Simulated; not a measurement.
## Run report: W, single-point calculation

System: W (slab, 9 atoms in the cell).
Method: DFT, PBEsol, plane waves, PAW, no spin polarisation.

The structure derives from an entry of the Crystallography Open Database. Figures and captions count atoms from 1; the log counts them from 0 in places.

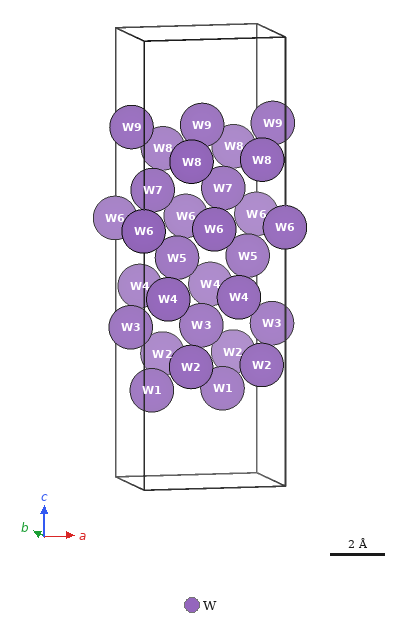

Figure 1. The input geometry (spheres-only view of the 2 × 1 repeat of the cell, with the vacuum cut short, seen slightly off an axis; atoms are numbered from 1 in the order of the input). An atom can appear more than once, as a periodic image.

Input:
```yaml
crystal:
  lattice:
    - [2.731756133, 0.0, 0.0]
    - [0.0, 4.4609390851, 0.0]
    - [0.0, 0.0, 25.3020975264]
  atoms:
    - { symbol: W, position: [0.3104946986, 0.5, 0.3029897765] }
    - { symbol: W, position: [0.663208142, 0.0, 0.3467262846] }
    - { symbol: W, position: [0.0111510865, 0.5, 0.3979994996] }
    - { symbol: W, position: [0.3413169066, 0.0, 0.4487031828] }
    - { symbol: W, position: [0.6666671414, 0.5, 0.5000000709] }
    - { symbol: W, position: [-0.0079839227, 0.0, 0.5512968353] }
    - { symbol: W, position: [0.3221822675, 0.5, 0.6020005506] }
    - { symbol: W, position: [0.6701245337, 0.0, 0.6532736232] }
    - { symbol: W, position: [0.0228391465, 0.5, 0.6970101764] }
basis:
  ecutwfc: 420
  xc_grid: 3
kpoints:
  mp_grid: { grid: [13, 8, 1] }
hamiltonian:
  xc: pbesol
scf:
  occupations: { method: gaussian, width: 0.1 }
output:
  forces: true
  eigenvalues: true
efield:
  axis: 3
  dipole_correction: true
  ramp_width: 0.04
```

Command:
```bash
dft run input.yaml --threads 2 --pin off --max-ram 5120MiB --backend cpu --events-out ev --progress --plain --runs-dir out
```

Output:
```
Engine: dft, aarch64-unknown-linux-gnu
Pseudopotentials: kind: paw
Pseudopotential: W, paw, valence charge 14, recommended cutoff 420 eV (normal), W.paw
Functional definition: PBEsol
  exchange = pbesol_x
  correlation = pbesol_c
Crystal: 9 atoms, lattice volume = 308.336 Å³
Basis set: ecut = 420 eV, 6071 PW (Γ), exchange–correlation on 60×90×540 points (27 copies of the dense FFT grid, shifted against one another)
Bands: 76, of which v1, the nominal top of the filled ones, is band 63 counted from 1 (62 counted from 0)
Symmetry: 2 space group operations
k-points: 35 of 104 (time reversal used)
Non-local potential: W, projectors of the file, l = 0: 3, l = 1: 2, l = 2: 2, l = 3: 1
PAW form: soft (Blöchl's): semilocal exchange-correlation on the pseudo side does not see the compensation charge
PAW frozen core: W, regenerated for the run's functional, and the local potential with it (the file was generated under x = pbe(κ = 0.804, μ = 0.2195149727645171), c = pbe(β = 0.06672455060314922))
PAW one-centre angular grid: W, 590 points (default); XC on 64 Gauss nodes
Initial density: superposition of atomic densities (neutral atoms: chi_scale 0, normalization atom), corrected by the library's trained network
Initial wavefunctions: pseudopotential atomic-orbital guess
Functional: x = pbesol(κ = 0.804, μ = 0.12345679012345678), c = pbesol(β = 0.046)
SCF iter   1: F=—  HF=-92303.358614 eV  |F-HF|=—  |Δ(HF+E_count)|=         —  Δρ=5.95e-3  dr2=1.29e0  ethr=1.77e-3  p=0.000 e·Å  D=1.07e-7 V/Å  ΔV_dip=-0.00 eV  dr2_dipole=1.47e-7  V_vac-E_F(+/−)=4.59/4.59 eV  ⟨swp⟩=9.1  Hψ=12939  notcnv=0
efield: sawtooth ramp at fractional position 0.9800 (placed from the atoms, in the widest stretch of the axis that holds none; the zero of the levels goes with the place), width 0.0400; the density the first Hamiltonian is built on has a dipole p = 0.000 e·Å; the dipole correction subtracts the counter field D = 1.07e-7 V/Å, which shifts the + side's vacuum level by -0.00 eV against the − side's; the planar-averaged density in the ramp window peaks in size at 4.5e-5 e/Å³
preconditioner: auto → LDOS  [metal: Δε(μ)=0.044 eV  Ē_g=4.835 eV  σ=0.100 eV  W_gap=0.24  n_scr=54 (ndim 8)  ℏωp=15.5 eV  f_vac=0.475  D(μ)=6.18/eV (n_scr^D=36)  β→1.0]
SCF iter   2: F=—  HF=-92303.325274 eV  |F-HF|=—  |Δ(HF+E_count)|=   3.33e-2  Δρ=2.04e-3  dr2=4.39e-2  ethr=1.02e-3  p=-0.000 e·Å  D=-4.49e-6 V/Å  ΔV_dip=0.00 eV  dr2_dipole=1.00e-7  V_vac-E_F(+/−)=4.40/4.40 eV  ⟨swp⟩=2.0  Hψ=3233  notcnv=0  defer=74
SCF iter   3: F=—  HF=-92303.321303 eV  |F-HF|=—  |Δ(HF+E_count)|=   3.97e-3  Δρ=6.01e-4  dr2=6.61e-3  ethr=3.48e-5  p=0.000 e·Å  D=5.19e-6 V/Å  ΔV_dip=-0.00 eV  dr2_dipole=3.72e-7  V_vac-E_F(+/−)=4.40/4.40 eV  ⟨swp⟩=2.9  Hψ=4225  notcnv=0  defer=77
SCF iter   4: F=—  HF=-92303.320950 eV  |F-HF|=—  |Δ(HF+E_count)|=   3.53e-4  Δρ=1.59e-4  dr2=3.17e-4  ethr=5.25e-6  p=0.000 e·Å  D=7.75e-7 V/Å  ΔV_dip=-0.00 eV  dr2_dipole=3.00e-8  V_vac-E_F(+/−)=4.39/4.39 eV  ⟨swp⟩=2.2  Hψ=3384  notcnv=0  defer=77
SCF iter   5: F=—  HF=-92303.320938 eV  |F-HF|=—  |Δ(HF+E_count)|=   1.21e-5  Δρ=3.86e-5  dr2=5.08e-6  ethr=2.52e-7  p=0.000 e·Å  D=6.46e-7 V/Å  ΔV_dip=-0.00 eV  dr2_dipole=5.18e-9  V_vac-E_F(+/−)=4.39/4.39 eV  ⟨swp⟩=2.7  Hψ=3954  notcnv=0  defer=77
SCF iter   6: F=—  HF=-92303.320703 eV  |F-HF|=—  |Δ(HF+E_count)|=   2.35e-4  Δρ=1.15e-5  dr2=9.14e-7  ethr=4.03e-9  p=0.000 e·Å  D=3.09e-6 V/Å  ΔV_dip=-0.00 eV  dr2_dipole=1.53e-9  V_vac-E_F(+/−)=4.39/4.39 eV  ⟨swp⟩=3.1  Hψ=5098  notcnv=0  defer=46
SCF iter   7: F=—  HF=-92303.320704 eV  |F-HF|=—  |Δ(HF+E_count)|=   5.80e-7  Δρ=4.73e-6  dr2=1.52e-7  ethr=7.25e-10  p=0.000 e·Å  D=8.70e-7 V/Å  ΔV_dip=-0.00 eV  dr2_dipole=7.73e-10  V_vac-E_F(+/−)=4.38/4.39 eV  ⟨swp⟩=3.4  Hψ=5179  notcnv=0  defer=46
SCF iter   8: F=-92303.320704 eV  HF=-92303.320704 eV  |F-HF|=1.05e-8  |Δ(HF+E_count)|=   5.43e-8  Δρ=1.43e-6  dr2=1.33e-8  ethr=7.94e-11  p=0.000 e·Å  D=6.64e-7 V/Å  ΔV_dip=-0.00 eV  dr2_dipole=1.57e-11  V_vac-E_F(+/−)=4.39/4.39 eV  ⟨swp⟩=15.4  Hψ=13182  notcnv=0
SCF 1 converged in 8 iterations: F = -92303.320704 eV  dr2 = 1.33e-8
  greatest PAW one-centre occupation: 1.000 electrons in one spin orbital (limit 2), on the W atom at site 7 (counted from 0), in its partial waves of l = 0
```

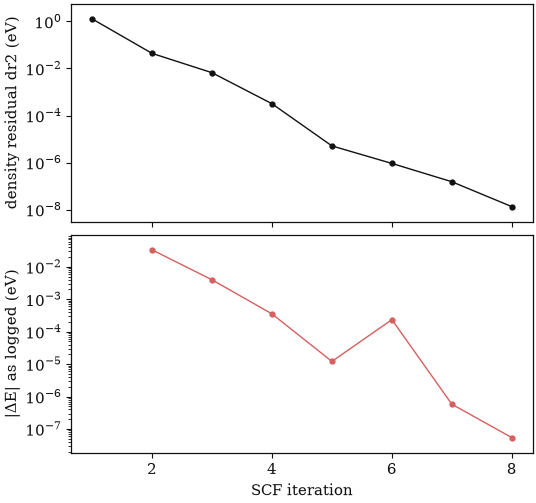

Figure 2. Convergence of the self-consistent field: density residual dr2 and size of the energy change against the SCF iteration. The residual falls at every step.

```
SCF converged after 8 iterations
Free energy (F): -92303.320704 eV
Harris-Foulkes:  -92303.320704 eV  (|F-HF|=1.05e-8)
Internal energy: -92303.285617 eV  (E = F + TS)
E sigma→0 (E₀):  -92303.303160 eV
Entropy (-TS):   -0.035087 eV (-3.899 meV/atom)
Fermi energy:    8.060243 eV
Dipole field:    D = -0.000004 V/Å  (p = -0.000006 e·Å, saw-weighted, corrected)
Work function:   Φ+ = 4.3853 eV   Φ− = 4.3852 eV
Levels:          The Fermi level and band energies are counted from a zero that moves with the ramp; work functions are not
--- Per-component energies (eV) ---
  E_band       = -2544.921011
  E_kinetic    = 4046.322238
  E_local      = -155063.898142  (includes V_loc(G=0)·N_el)
  E_nonlocal   = 34.867624
  E_hartree    = 75861.284870
  E_xc         = -2380.806984
  E_vxc        = -2139.754680  (∫ρ·V_xc dr)
  E_paw        = -75925.683192  (= ΣΔE_a)
  E_vpaw       = -1145.056332  (= ΣTr[D̂ρ^β])
  E_aug_tail   = -0.000559  (compensation charges beyond the density's cutoff)
  E_efield     = 0.000000  (sawtooth field / dipole correction)
  E_vefield    = 0.000000  (∫n·V_field dr)
  E_ewald      = 61122.632398
  E_core_change = 1.996130  (= ΣΔE_core)
  E_smearing   = -0.035087  (= −TS)
  E_closure    = -0.000000  (closes the sum)
  Σ components = -92303.320704   (vs F -92303.320704, Δ=0.00e0)
--- Forces (eV/Å), atoms counted from 1 ---
  atom   1  W     -0.00733297     0.00000000    -0.01259140
  atom   2  W     -0.00660261     0.00000000    -0.01174208
  atom   3  W     -0.00899690     0.00000000     0.00593741
  atom   4  W     -0.01292709     0.00000000    -0.01835084
  atom   5  W     -0.00001712     0.00000000    -0.00002338
  atom   6  W      0.01294192     0.00000000     0.01834758
  atom   7  W      0.00899882     0.00000000    -0.00596341
  atom   8  W      0.00661489     0.00000000     0.01177571
  atom   9  W      0.00731990     0.00000000     0.01261081
  max |Σ_I F_I| component: 1.16e-6 eV/Å
--- Band table (eV; the first three rows and the last of 35) ---
  k-point 0: bands = ["-65.9771", "-65.9534", "-65.8885", "-65.8370", "-65.8252", "-65.7626", "-65.7618", "-65.6551", "-65.6551", "-30.8639", "-30.7406", "-30.7217", "-30.6184", "-30.5212", "-30.4958", "-30.2963", "-30.2842", "-30.1237", "-30.0764", "-30.0165", "-29.9621", "-29.8317", "-29.7531", "-29.7218", "-29.6967", "-29.6593", "-29.6432", "-29.6353", "-29.5922", "-29.5778", "-29.5289", "-29.5014", "-29.4817", "-29.4767", "-29.3715", "-29.3644", "-1.2589", "-0.2670", "1.1353", "2.0704", "2.4393", "2.8847", "3.2479", "3.6704", "3.6871", "4.5672", "4.8644", "4.8969", "5.0448", "5.3882", "5.5057", "5.6686", "5.8208", "5.9396", "6.1265", "6.1506", "6.3187", "6.6336", "6.7866", "6.8659", "6.9978", "7.1362", "7.3524", "7.6058", "8.1224", "9.0008", "9.1675", "9.4485", "9.5168", "9.7082", "10.0337", "10.1235", "10.3150", "10.3988", "10.4084", "10.4148"]
  k-point 1: bands = ["-65.9727", "-65.9504", "-65.8875", "-65.8389", "-65.8294", "-65.7613", "-65.7606", "-65.6577", "-65.6576", "-30.8215", "-30.7623", "-30.7208", "-30.6890", "-30.5530", "-30.4239", "-30.3335", "-30.1910", "-30.1595", "-30.0581", "-29.9877", "-29.9498", "-29.8298", "-29.8038", "-29.7126", "-29.6982", "-29.6627", "-29.6463", "-29.6248", "-29.6008", "-29.5764", "-29.5311", "-29.5118", "-29.4932", "-29.4860", "-29.3694", "-29.3613", "-1.0736", "-0.1118", "1.2007", "2.0942", "2.3250", "2.8946", "3.0054", "3.4883", "3.6156", "4.6156", "4.8437", "4.8874", "4.9155", "5.1935", "5.5009", "5.7387", "5.8122", "6.0129", "6.2349", "6.2661", "6.4849", "6.5939", "6.6807", "6.8723", "7.0233", "7.3271", "7.5988", "7.6080", "8.2591", "9.0045", "9.1970", "9.3210", "9.6235", "9.6767", "9.9231", "10.0376", "10.2009", "10.3222", "10.3360", "10.4050"]
  k-point 2: bands = ["-65.9608", "-65.9427", "-65.8854", "-65.8441", "-65.8407", "-65.7575", "-65.7572", "-65.6642", "-65.6641", "-30.8369", "-30.7608", "-30.7039", "-30.6729", "-30.6458", "-30.3567", "-30.3076", "-30.2045", "-30.0755", "-30.0313", "-29.9381", "-29.9142", "-29.8997", "-29.8291", "-29.7369", "-29.7300", "-29.6619", "-29.6526", "-29.6285", "-29.6002", "-29.5707", "-29.5702", "-29.5364", "-29.4874", "-29.4868", "-29.3659", "-29.3576", "-0.5431", "0.3342", "1.3892", "2.0905", "2.0905", "2.5590", "2.8503", "3.1133", "3.4041", "4.6563", "4.7373", "4.8467", "4.9491", "4.9936", "5.2408", "5.6701", "5.7222", "6.0580", "6.2815", "6.3751", "6.4463", "6.5184", "6.6336", "6.9242", "7.1002", "7.8241", "7.9483", "8.0278", "8.6778", "8.8584", "9.0568", "9.4197", "9.5801", "9.7247", "9.9268", "10.0340", "10.0890", "10.1362", "10.2169", "10.3178"]
  k-point 34: bands = ["-65.8707", "-65.8663", "-65.8179", "-65.8033", "-65.7965", "-65.6912", "-65.6909", "-65.6162", "-65.6162", "-30.8838", "-30.8448", "-30.8076", "-30.7311", "-30.7267", "-30.5967", "-30.5854", "-30.5752", "-30.5425", "-30.3177", "-30.2891", "-30.2467", "-30.2023", "-30.1604", "-30.0714", "-30.0344", "-29.9586", "-29.9456", "-29.8770", "-29.8418", "-29.8206", "-29.7533", "-29.6933", "-29.6060", "-29.5798", "-29.5641", "-29.5156", "2.0194", "2.0622", "2.7894", "2.8001", "3.3243", "3.6029", "3.8127", "3.8245", "3.9816", "4.3375", "4.5277", "4.5961", "4.6104", "4.7083", "4.9022", "5.3180", "5.3844", "5.6633", "5.9861", "6.3787", "6.6296", "6.8200", "6.9223", "7.0692", "7.4801", "8.3266", "8.4238", "8.7632", "8.9486", "9.2847", "9.4554", "9.5941", "9.8331", "9.8559", "9.8597", "10.0329", "10.2742", "10.5706", "11.3093", "11.5594"]
```

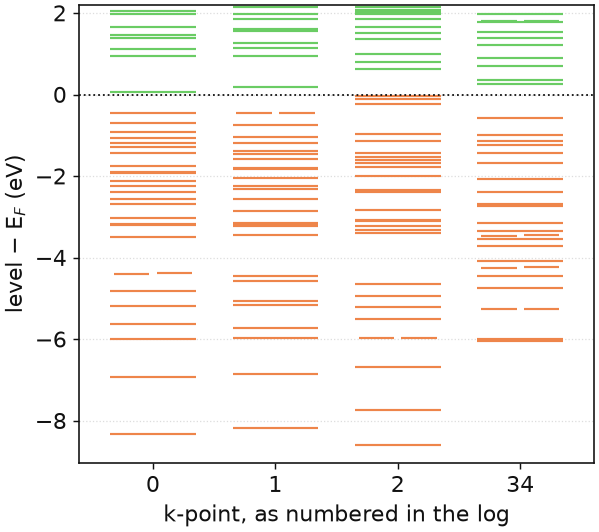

Figure 3. Kohn–Sham levels near the Fermi level (dotted) at the few k-points that the log prints; levels within 0.02 eV of each other stand side by side. The system is metallic on the full mesh.

Summary:

| quantity | value |
| --- | --- |
| outcome | converged |
| electrons treated | 126 |
| free energy | −92303.3207 eV |
| Fermi energy | 8.060 eV |
| gap on the k-point mesh | none (metallic) |
| largest force (length of the vector) | 0.022 eV/Å |
| hardware | 2 threads of Arm Neoverse V2, 24 GiB of memory available, shared host |
| wall time | 37 s (CPU time 74 s) |
| peak memory | 0.93 GiB |

Notes:

Settings chosen away from the usual ones: basis.xc_grid set to 3. Spin–orbit coupling is left out, which matters for W.
